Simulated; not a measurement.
**C₆H₁₈BP: single points with varied inputs**

How do the results and run time of C₆H₁₈BP respond when the settings are drawn wide?

Program: an electronic-structure code, Gaussian basis. Level of theory: the settings change from run to run. These are calculated values, not measurements.

## (1) The relaxed structure

An earlier PBE0-D4 in a triple-zeta def2 set relaxation fixed the geometry.

SMILES `C[B-](C)(C)[P+](C)(C)C`, 26 atoms, charge 0, spin multiplicity 1.

Atoms are counted from 1 here; the program's logs count them from 0.

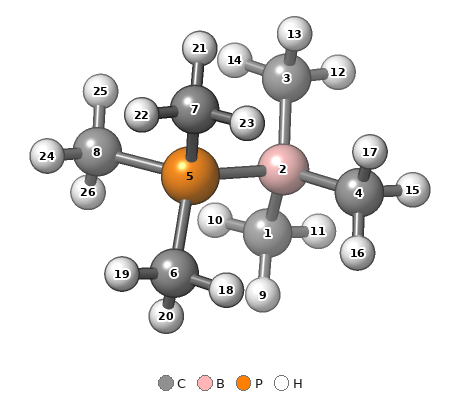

The structure; carbon grey, boron pink, phosphorus orange, hydrogen white; atoms are numbered from 1 in the order of the file.

## (2) LC-wPBE/STO-3G

Options: atoms shaken by 0.15 Å.

File in.yaml:

```yaml
crystal:
  periodic: [false, false, false]
  atoms:
    - {symbol: C, position_ang: [-0.507313, -1.652627, -0.948911]}
    - {symbol: B, position_ang: [-0.335676, -1.113924, 0.338316]}
    - {symbol: C, position_ang: [0.989639, -1.646972, 1.105192]}
    - {symbol: C, position_ang: [-1.738730, -0.914995, 1.305274]}
    - {symbol: P, position_ang: [0.211492, 0.997874, -0.158678]}
    - {symbol: C, position_ang: [-0.882966, 1.735271, -1.204057]}
    - {symbol: C, position_ang: [0.760612, 1.853203, 1.424255]}
    - {symbol: C, position_ang: [1.733927, 0.796919, -1.026554]}
    - {symbol: H, position_ang: [-1.611796, -0.993333, -1.837801]}
    - {symbol: H, position_ang: [0.325402, -2.055090, -1.852663]}
    - {symbol: H, position_ang: [-0.803059, -2.705271, -0.833480]}
    - {symbol: H, position_ang: [0.371065, -2.872085, 1.252342]}
    - {symbol: H, position_ang: [1.343801, -0.879091, 2.119256]}
    - {symbol: H, position_ang: [1.787036, -1.621617, 0.349871]}
    - {symbol: H, position_ang: [-2.243157, -1.837359, 1.552250]}
    - {symbol: H, position_ang: [-2.381857, -0.317705, 0.939843]}
    - {symbol: H, position_ang: [-1.491997, -0.118841, 2.370532]}
    - {symbol: H, position_ang: [-1.745747, 1.777123, -0.314455]}
    - {symbol: H, position_ang: [-0.436572, 2.647182, -1.604277]}
    - {symbol: H, position_ang: [-1.128171, 1.210608, -2.075419]}
    - {symbol: H, position_ang: [1.364035, 1.174406, 1.715649]}
    - {symbol: H, position_ang: [0.844455, 2.701530, 0.924518]}
    - {symbol: H, position_ang: [-0.142440, 1.976800, 1.856985]}
    - {symbol: H, position_ang: [1.817319, 1.896213, -1.334473]}
    - {symbol: H, position_ang: [2.206537, 0.336878, -1.012303]}
    - {symbol: H, position_ang: [1.608577, 0.644989, -1.977906]}
basis:
  gaussian: {orbitals: STO-3G}
hamiltonian: {xc: {name: LC-wPBE}}
output: {forces: true}
```

The run is started by

```
$ dft run in.yaml --threads 4 --pin off --events-out ev --progress --plain --max-ram 46080MiB --backend cpu
```

What it wrote (excerpt; [...] marks lines left out):

```text
Functional definition: LC-wPBE
  name "LC-wPBE"
  cite "Vydrov & Scuseria, J. Chem. Phys. 125, 234109 (2006) doi:10.1063/1.2409292"
  cite "Heyd & Scuseria, J. Chem. Phys. 120, 7274 (2004) doi:10.1063/1.1668634"
  cite "Ernzerhof & Perdew, J. Chem. Phys. 109, 3313 (1998) doi:10.1063/1.476928"
  cite "Perdew, Burke & Ernzerhof, Phys. Rev. Lett. 77, 3865 (1996) doi:10.1103/PhysRevLett.77.3865"
  parent pbe
[...]
849 factors; integrals over basis functions are off by at most 8.1e-5 eV
424 factors; integrals over basis functions are off by at most 3.9e-6 eV
[...]
mean field -16261.98327966 eV, -597.6168627595 hartree, gradient 3.3e-5 eV, S^2 0.000000; 0 other end points of the search recorded, 0 dependent functions left out
[...]
reference -16261.98327967 eV, -597.6168627597 hartree; 37, 37 occupied and 25, 25 virtual orbitals, 849 factors
Total energy: -16261.98327967 eV, -597.6168627597 hartree
Atom 0 at    -0.507313    -1.652627    -0.948911 Å, force    -3.353825    -4.017153   -14.544914 eV/Å
Atom 1 at    -0.335676    -1.113924     0.338316 Å, force     0.657080     6.630218     7.383514 eV/Å
Atom 2 at     0.989639    -1.646972     1.105192 Å, force    -3.065254    -0.789300     2.824661 eV/Å
Atom 3 at    -1.738730    -0.914995     1.305274 Å, force     8.637798    -0.597824     6.265834 eV/Å
Atom 4 at     0.211492     0.997874    -0.158678 Å, force     2.572809    -9.520765     4.734269 eV/Å
[...]
Atom 10 at    -0.803059    -2.705271    -0.833480 Å, force    -1.494999    -0.043243     0.384287 eV/Å
Atom 11 at     0.371065    -2.872085     1.252342 Å, force     4.056318     4.801341     0.453471 eV/Å
Atom 12 at     1.343801    -0.879091     2.119256 Å, force    -1.551639    -4.142263    -3.697026 eV/Å
Atom 13 at     1.787036    -1.621617     0.349871 Å, force     0.413681    -0.890729     0.594453 eV/Å
Atom 14 at    -2.243157    -1.837359     1.552250 Å, force     0.019176    -0.502166     0.728755 eV/Å
Atom 15 at    -2.381857    -0.317705     0.939843 Å, force    -6.221932     5.047583    -4.550424 eV/Å
Atom 16 at    -1.491997    -0.118841     2.370532 Å, force    -0.598144    -4.314004    -3.875290 eV/Å
Atom 17 at    -1.745747     1.777123    -0.314455 Å, force     1.662675     1.031979    -4.317345 eV/Å
Atom 18 at    -0.436572     2.647182    -1.604277 Å, force    -1.028550     1.107725     0.440831 eV/Å
Atom 19 at    -1.128171     1.210608    -2.075419 Å, force    -0.980014    -1.987578    -1.138782 eV/Å
Atom 20 at     1.364035     1.174406     1.715649 Å, force     6.117530    -4.496867     3.549572 eV/Å
Atom 21 at     0.844455     2.701530     0.924518 Å, force     3.370687     5.824515    -0.945805 eV/Å
Atom 22 at    -0.142440     1.976800     1.856985 Å, force    -3.309074    -0.140776     3.382286 eV/Å
Atom 23 at     1.817319     1.896213    -1.334473 Å, force     2.934390    -1.444393     1.998570 eV/Å
Atom 24 at     2.206537     0.336878    -1.012303 Å, force    51.078860   -46.601744     6.325313 eV/Å
Atom 25 at     1.608577     0.644989    -1.977906 Å, force    -3.686108    -2.162919    -7.381317 eV/Å
Dipole moment:     0.143569     1.076925    -0.464453 e Å
```

Wall time 2.3 s (4 threads of AMD EPYC 7R13, shared host).

Largest force 71.717 eV/Å, dipole 5.68 D.

## (3) PBE0/pcseg-2

Options: unrestricted orbitals, atoms shaken by 0.08 Å, finite nuclei, D3(BJ) dispersion, high accuracy.

File in.yaml:

```yaml
crystal:
  periodic: [false, false, false]
  atoms:
    - {symbol: C, position_ang: [-0.623628, -1.726112, -1.117091]}
    - {symbol: B, position_ang: [-0.337726, -1.097379, 0.173742]}
    - {symbol: C, position_ang: [0.962743, -1.776467, 1.016449]}
    - {symbol: C, position_ang: [-1.641374, -0.893937, 1.239445]}
    - {symbol: P, position_ang: [0.268348, 0.807314, -0.250124]}
    - {symbol: C, position_ang: [-0.943928, 1.701263, -1.144912]}
    - {symbol: C, position_ang: [0.785349, 1.785302, 1.260705]}
    - {symbol: C, position_ang: [1.778648, 0.693872, -1.239624]}
    - {symbol: H, position_ang: [-1.444841, -1.255774, -1.707100]}
    - {symbol: H, position_ang: [0.246368, -1.755003, -1.965727]}
    - {symbol: H, position_ang: [-1.020325, -2.817253, -1.034928]}
    - {symbol: H, position_ang: [0.678083, -2.723076, 1.310837]}
    - {symbol: H, position_ang: [1.411128, -1.231188, 2.024627]}
    - {symbol: H, position_ang: [1.872774, -1.865157, 0.425889]}
    - {symbol: H, position_ang: [-2.014773, -1.819138, 1.365290]}
    - {symbol: H, position_ang: [-2.410873, -0.271169, 0.700265]}
    - {symbol: H, position_ang: [-1.443663, -0.306008, 2.226299]}
    - {symbol: H, position_ang: [-1.890588, 1.871093, -0.374926]}
    - {symbol: H, position_ang: [-0.604568, 2.877154, -1.262853]}
    - {symbol: H, position_ang: [-1.301963, 1.121206, -2.063580]}
    - {symbol: H, position_ang: [1.469654, 1.330481, 1.775870]}
    - {symbol: H, position_ang: [1.012818, 2.885483, 0.924743]}
    - {symbol: H, position_ang: [-0.150456, 1.831125, 1.879510]}
    - {symbol: H, position_ang: [2.040443, 1.806545, -1.564814]}
    - {symbol: H, position_ang: [2.440382, 0.404201, -0.747035]}
    - {symbol: H, position_ang: [1.547471, 0.178851, -2.089183]}
basis:
  gaussian: {orbitals: pcseg-2, nuclear_model: gaussian}
magnetization: {spin_polarized: true, initial_magnetization: 0}
hamiltonian: {xc: {name: PBE0}, dispersion: d3bj}
accuracy: high
```

The run is started by

```
$ dft run in.yaml --threads 4 --pin off --events-out ev --progress --plain --max-ram 46080MiB --backend cuda --devices 0, --max-vram 37GiB
```

What it wrote:

```text
Functional definition: PBE0
  name "PBE0"
  cite "Adamo & Barone, J. Chem. Phys. 110, 6158 (1999) doi:10.1063/1.478522"
  cite "Perdew, Burke & Ernzerhof, Phys. Rev. Lett. 77, 3865 (1996) doi:10.1103/PhysRevLett.77.3865"
  parent pbe
  parameter a = 0.25
  parameter kappa = 0.804
  parameter beta = 0.06672455060314922
  exchange = (1 - a)*pbe_x(kappa = kappa, mu = beta*pi^2/3) + a*exact_x
  correlation = pbe_c(beta = beta)
9467 factors; integrals over basis functions are off by at most 1.2e-7 eV
mean field evaluation 1: about -16440.6043 eV, gradient 7.7e1 eV
mean field evaluation 2: about -16371.6429 eV, gradient 1.2e2 eV
mean field evaluation 4: about -16468.4412 eV, gradient 6.3e0 eV
mean field evaluation 8: about -16468.8528 eV, gradient 9.6e-1 eV
mean field evaluation 16: about -16468.8570 eV, gradient 1.4e-4 eV
mean field -16468.85702516 eV, -605.2193326823 hartree, gradient 7.3e-8 eV, S^2 0.000000; 0 other end points of the search recorded, 0 dependent functions left out
reference -16468.85703000 eV, -605.2193328604 hartree; 37, 37 occupied and 459, 459 virtual orbitals, 9467 factors
Total energy: -16469.53490455 eV, -605.2442442906 hartree
```

Wall time 16 s (1 × H100 (card shared with other runs) with 4 threads of AMD EPYC 7R13, shared host); peak host memory 2.5 GiB.

⟨S²⟩ 0.000.

## (4) wB97X/aug-cc-pVDZ

Options: charge -1, multiplicity 2.

File in.yaml:

```yaml
crystal:
  periodic: [false, false, false]
  atoms:
    - {symbol: C, position_ang: [-0.659754, -1.749780, -1.174988]}
    - {symbol: B, position_ang: [-0.333721, -1.030632, 0.246996]}
    - {symbol: C, position_ang: [0.907644, -1.728363, 1.032904]}
    - {symbol: C, position_ang: [-1.653657, -0.862951, 1.182508]}
    - {symbol: P, position_ang: [0.255473, 0.788869, -0.189046]}
    - {symbol: C, position_ang: [-0.977060, 1.770591, -1.084626]}
    - {symbol: C, position_ang: [0.674647, 1.797456, 1.257375]}
    - {symbol: C, position_ang: [1.735323, 0.857007, -1.233303]}
    - {symbol: H, position_ang: [-1.467773, -1.275023, -1.744883]}
    - {symbol: H, position_ang: [0.205326, -1.838895, -1.843425]}
    - {symbol: H, position_ang: [-0.993354, -2.774899, -0.973641]}
    - {symbol: H, position_ang: [0.616144, -2.752187, 1.296548]}
    - {symbol: H, position_ang: [1.176127, -1.237711, 1.976455]}
    - {symbol: H, position_ang: [1.824120, -1.818595, 0.437078]}
    - {symbol: H, position_ang: [-2.016273, -1.863213, 1.448364]}
    - {symbol: H, position_ang: [-2.493545, -0.357603, 0.690231]}
    - {symbol: H, position_ang: [-1.469778, -0.345491, 2.131985]}
    - {symbol: H, position_ang: [-1.883201, 1.841310, -0.481129]}
    - {symbol: H, position_ang: [-0.610477, 2.774718, -1.305862]}
    - {symbol: H, position_ang: [-1.227079, 1.263263, -2.017580]}
    - {symbol: H, position_ang: [1.473583, 1.306319, 1.814849]}
    - {symbol: H, position_ang: [0.997204, 2.800154, 0.970736]}
    - {symbol: H, position_ang: [-0.199333, 1.870534, 1.906294]}
    - {symbol: H, position_ang: [2.027976, 1.885566, -1.452450]}
    - {symbol: H, position_ang: [2.555004, 0.348785, -0.723276]}
    - {symbol: H, position_ang: [1.536452, 0.330780, -2.168092]}
basis:
  gaussian: {orbitals: aug-cc-pVDZ}
total_charge: -1
magnetization: {spin_polarized: true, initial_magnetization: 1}
hamiltonian: {xc: {name: wB97X}}
output: {forces: true}
```

Same command.

What it wrote (excerpt; [...] marks lines left out):

```text
Functional definition: wB97X
  name "wB97X"
  cite "Chai & Head-Gordon, J. Chem. Phys. 128, 084106 (2008) doi:10.1063/1.2834918"
  cite "Becke, J. Chem. Phys. 107, 8554 (1997) doi:10.1063/1.475007"
[...]
  # The coefficients of nought are those of the uniform gas.
[...]
      + exact_x_lr(omega)
[...]
      + integral(e_c_pw_opposite_spin*poly(b97_u_opposite, 1, cos1, cos2, cos3, cos4))
3105 factors; their error is unknown
1471 factors; integrals over basis functions are off by at most 1.5e-6 eV
[...]
mean field -16480.67984871 eV, -605.6538134342 hartree, gradient 4.5e-6 eV, S^2 0.750492; 6 other end points of the search recorded, 0 dependent functions left out
[...]
reference -16480.67984741 eV, -605.6538133865 hartree; 38, 37 occupied and 312, 313 virtual orbitals, 3105 factors
Total energy: -16480.67984741 eV, -605.6538133865 hartree
[...]
Atom 16 at    -1.469778    -0.345491     2.131985 Å, force     0.044176     0.128126     0.179305 eV/Å
Atom 17 at    -1.883201     1.841310    -0.481129 Å, force    -0.213859     0.053546     0.137494 eV/Å
Atom 18 at    -0.610477     2.774718    -1.305862 Å, force     0.081757     0.165476    -0.027580 eV/Å
Atom 19 at    -1.227079     1.263263    -2.017580 Å, force    -0.053197    -0.087853    -0.238487 eV/Å
Atom 20 at     1.473583     1.306319     1.814849 Å, force     0.207359    -0.084663     0.132063 eV/Å
Atom 21 at     0.997204     2.800154     0.970736 Å, force     0.051703     0.164704    -0.070450 eV/Å
Atom 22 at    -0.199333     1.870534     1.906294 Å, force    -0.202282     0.053869     0.154036 eV/Å
Atom 23 at     2.027976     1.885566    -1.452450 Å, force     0.032105     0.182029    -0.024825 eV/Å
Atom 24 at     2.555004     0.348785    -0.723276 Å, force     0.214849    -0.090624     0.114491 eV/Å
Atom 25 at     1.536452     0.330780    -2.168092 Å, force    -0.034534    -0.095143    -0.239379 eV/Å
Dipole moment:    -0.734825    -2.270837     0.544500 e Å
```

Wall time 27 s (1 × H100 (card shared with other runs) with 4 threads of AMD EPYC 7R13, shared host); peak host memory 1.4 GiB.

Largest force 0.276 eV/Å, ⟨S²⟩ 0.750.

## (5) revPBE/STO-3G

This run has atoms shaken by 0.08 Å, finite nuclei.

File in.yaml:

```yaml
crystal:
  periodic: [false, false, false]
  atoms:
    - {symbol: C, position_ang: [-0.555381, -1.765131, -1.173056]}
    - {symbol: B, position_ang: [-0.308004, -1.059542, 0.144535]}
    - {symbol: C, position_ang: [0.763585, -1.867394, 1.058145]}
    - {symbol: C, position_ang: [-1.556953, -0.754276, 1.211873]}
    - {symbol: P, position_ang: [0.304058, 0.673168, -0.051485]}
    - {symbol: C, position_ang: [-0.945419, 1.814189, -1.040107]}
    - {symbol: C, position_ang: [0.754534, 1.718949, 1.269383]}
    - {symbol: C, position_ang: [1.787991, 0.741183, -1.289280]}
    - {symbol: H, position_ang: [-1.379017, -1.137868, -1.714575]}
    - {symbol: H, position_ang: [0.177978, -1.865036, -1.858984]}
    - {symbol: H, position_ang: [-0.858635, -2.795666, -1.125094]}
    - {symbol: H, position_ang: [0.470639, -2.676185, 1.191086]}
    - {symbol: H, position_ang: [1.201073, -1.290986, 1.896364]}
    - {symbol: H, position_ang: [1.807628, -1.767528, 0.566208]}
    - {symbol: H, position_ang: [-2.019170, -1.823698, 1.330685]}
    - {symbol: H, position_ang: [-2.498752, -0.349010, 0.607096]}
    - {symbol: H, position_ang: [-1.303070, -0.393796, 2.148909]}
    - {symbol: H, position_ang: [-1.926493, 1.851209, -0.584903]}
    - {symbol: H, position_ang: [-0.602559, 2.921285, -1.380848]}
    - {symbol: H, position_ang: [-1.255429, 1.365082, -1.996324]}
    - {symbol: H, position_ang: [1.512559, 1.301620, 1.813203]}
    - {symbol: H, position_ang: [0.927426, 2.761743, 0.812906]}
    - {symbol: H, position_ang: [-0.274341, 1.909711, 1.850689]}
    - {symbol: H, position_ang: [2.017401, 1.943959, -1.368860]}
    - {symbol: H, position_ang: [2.619983, 0.373450, -0.753453]}
    - {symbol: H, position_ang: [1.694554, 0.366645, -2.200777]}
basis:
  gaussian: {orbitals: STO-3G, nuclear_model: gaussian}
hamiltonian: {xc: {name: revPBE}}
output: {forces: true}
```

The run is started by

```
$ dft run in.yaml --threads 4 --pin off --events-out ev --progress --plain --max-ram 46080MiB --backend cpu
```

What it wrote (excerpt; [...] marks lines left out):

```text
Functional definition: revPBE
  name "revPBE"
  cite "Zhang & Yang, Phys. Rev. Lett. 80, 890 (1998) doi:10.1103/PhysRevLett.80.890"
  cite "Perdew, Burke & Ernzerhof, Phys. Rev. Lett. 77, 3865 (1996) doi:10.1103/PhysRevLett.77.3865"
[...]
851 factors; integrals over basis functions are off by at most 6.9e-5 eV
[...]
mean field -16283.36084347 eV, -598.4024737390 hartree, gradient 2.7e-5 eV, S^2 0.000000; 0 other end points of the search recorded, 0 dependent functions left out
[...]
reference -16283.36088570 eV, -598.4024752910 hartree; 37, 37 occupied and 25, 25 virtual orbitals, 851 factors
Total energy: -16283.36088570 eV, -598.4024752910 hartree
Atom 0 at    -0.555381    -1.765131    -1.173056 Å, force    -5.593497     1.739369    -1.225577 eV/Å
Atom 1 at    -0.308004    -1.059542     0.144535 Å, force     0.009895    -0.470398     5.298520 eV/Å
[...]
Atom 16 at    -1.303070    -0.393796     2.148909 Å, force     0.255584     1.673076     2.712145 eV/Å
Atom 17 at    -1.926493     1.851209    -0.584903 Å, force    -0.596416     0.506229     1.420615 eV/Å
Atom 18 at    -0.602559     2.921285    -1.380848 Å, force    -0.417844    -2.698987     1.529789 eV/Å
Atom 19 at    -1.255429     1.365082    -1.996324 Å, force     0.796934    -0.703770    -0.458005 eV/Å
Atom 20 at     1.512559     1.301620     1.813203 Å, force     2.927184    -0.979441     2.624681 eV/Å
Atom 21 at     0.927426     2.761743     0.812906 Å, force     0.683435    -1.413936     0.971283 eV/Å
Atom 22 at    -0.274341     1.909711     1.850689 Å, force     2.728711    -0.779570    -0.554732 eV/Å
Atom 23 at     2.017401     1.943959    -1.368860 Å, force    -0.524378    -3.277434    -0.217077 eV/Å
Atom 24 at     2.619983     0.373450    -0.753453 Å, force     1.814481    -1.205998     0.727142 eV/Å
Atom 25 at     1.694554     0.366645    -2.200777 Å, force    -1.045437    -2.618820    -5.382002 eV/Å
Dipole moment:     0.353162     1.043553    -0.163299 e Å
```

Run time: 1.8 s. Hardware: 4 threads of AMD EPYC 7R13, shared host.

Largest force 21.399 eV/Å, dipole 5.35 D.

## (6) B97/STO-3G

Options: charge +1, multiplicity 2, coordinates scaled by 1.05, density fitting with cc-pVTZ-jkfit, a grid of angular degree 23, a point charge of 2.00 e beside it.

File in.yaml:

```yaml
crystal:
  periodic: [false, false, false]
  atoms:
    - {symbol: C, position_ang: [-0.692741, -1.837269, -1.233737]}
    - {symbol: B, position_ang: [-0.350407, -1.082163, 0.259346]}
    - {symbol: C, position_ang: [0.953026, -1.814781, 1.084549]}
    - {symbol: C, position_ang: [-1.736340, -0.906098, 1.241634]}
    - {symbol: P, position_ang: [0.268246, 0.828312, -0.198498]}
    - {symbol: C, position_ang: [-1.025913, 1.859121, -1.138858]}
    - {symbol: C, position_ang: [0.708380, 1.887329, 1.320244]}
    - {symbol: C, position_ang: [1.822089, 0.899857, -1.294969]}
    - {symbol: H, position_ang: [-1.541162, -1.338775, -1.832127]}
    - {symbol: H, position_ang: [0.215592, -1.930840, -1.935597]}
    - {symbol: H, position_ang: [-1.043022, -2.913644, -1.022323]}
    - {symbol: H, position_ang: [0.646952, -2.889796, 1.361375]}
    - {symbol: H, position_ang: [1.234934, -1.299597, 2.075278]}
    - {symbol: H, position_ang: [1.915326, -1.909525, 0.458932]}
    - {symbol: H, position_ang: [-2.117087, -1.956374, 1.520783]}
    - {symbol: H, position_ang: [-2.618222, -0.375483, 0.724742]}
    - {symbol: H, position_ang: [-1.543267, -0.362766, 2.238584]}
    - {symbol: H, position_ang: [-1.977361, 1.933376, -0.505186]}
    - {symbol: H, position_ang: [-0.641000, 2.913454, -1.371155]}
    - {symbol: H, position_ang: [-1.288433, 1.326427, -2.118459]}
    - {symbol: H, position_ang: [1.547262, 1.371635, 1.905591]}
    - {symbol: H, position_ang: [1.047064, 2.940161, 1.019273]}
    - {symbol: H, position_ang: [-0.209300, 1.964061, 2.001609]}
    - {symbol: H, position_ang: [2.129374, 1.979844, -1.525073]}
    - {symbol: H, position_ang: [2.682755, 0.366224, -0.759439]}
    - {symbol: H, position_ang: [1.613275, 0.347319, -2.276497]}
basis:
  gaussian: {orbitals: STO-3G, fitting: {mean_field: cc-pVTZ-jkfit}, final_grid: {core_spheres: 8, valence_spheres: 7, degree: 23}, point_charges: [{charge: 2.00, position_ang: [7.446, -0.637, -0.674]}]}
total_charge: 1
magnetization: {spin_polarized: true, initial_magnetization: 1}
hamiltonian: {xc: {name: B97}}
output: {forces: true}
```

The command is unchanged.

What it wrote (excerpt; [...] marks lines left out):

```text
Functional definition: B97
  name "B97"
  cite "Becke, J. Chem. Phys. 107, 8554 (1997) doi:10.1063/1.475007"
[...]
      + integral(e_c_pw_opposite_spin*poly(b97_u_opposite, cos0, cos1, cos2))
1214 factors; integrals over basis functions are off by at most 1.1e-3 eV
[...]
mean field -16278.65580155 eV, -598.2295666378 hartree, gradient 2.4e-5 eV, S^2 0.751837; 6 other end points of the search recorded, 0 dependent functions left out
[...]
reference -16278.65581829 eV, -598.2295672530 hartree; 37, 36 occupied and 25, 26 virtual orbitals, 1214 factors
Total energy: -16278.65581829 eV, -598.2295672530 hartree
Atom 0 at    -0.692741    -1.837269    -1.233737 Å, force    -1.496959    -2.407181    -1.080518 eV/Å
Atom 1 at    -0.350407    -1.082163     0.259346 Å, force     2.007928     0.669881     1.492512 eV/Å
[...]
Atom 16 at    -1.543267    -0.362766     2.238584 Å, force     0.617822    -0.302209    -1.496882 eV/Å
Atom 17 at    -1.977361     1.933376    -0.505186 Å, force     1.331483    -0.057494    -0.827170 eV/Å
Atom 18 at    -0.641000     2.913454    -1.371155 Å, force    -0.382382    -1.494655     0.416753 eV/Å
Atom 19 at    -1.288433     1.326427    -2.118459 Å, force     0.385275     0.758497     1.310454 eV/Å
Atom 20 at     1.547262     1.371635     1.905591 Å, force    -1.142227     0.732509    -0.806549 eV/Å
Atom 21 at     1.047064     2.940161     1.019273 Å, force    -0.534258    -1.491542     0.316277 eV/Å
Atom 22 at    -0.209300     1.964061     2.001609 Å, force     1.232493    -0.045551    -0.978360 eV/Å
Atom 23 at     2.129374     1.979844    -1.525073 Å, force    -0.597826    -1.440912     0.398959 eV/Å
Atom 24 at     2.682755     0.366224    -0.759439 Å, force    -1.213329     0.775420    -0.703109 eV/Å
Atom 25 at     1.613275     0.347319    -2.276497 Å, force     0.269071     0.828508     1.303629 eV/Å
Dipole moment:    -0.378601     0.219023    -0.041739 e Å
```

Run time: 9.1 s. Hardware: 4 threads of AMD EPYC 7R13, shared host; peak memory 0.33 GiB.

Largest force 3.034 eV/Å, ⟨S²⟩ 0.752.

[end of part 1 of 2]
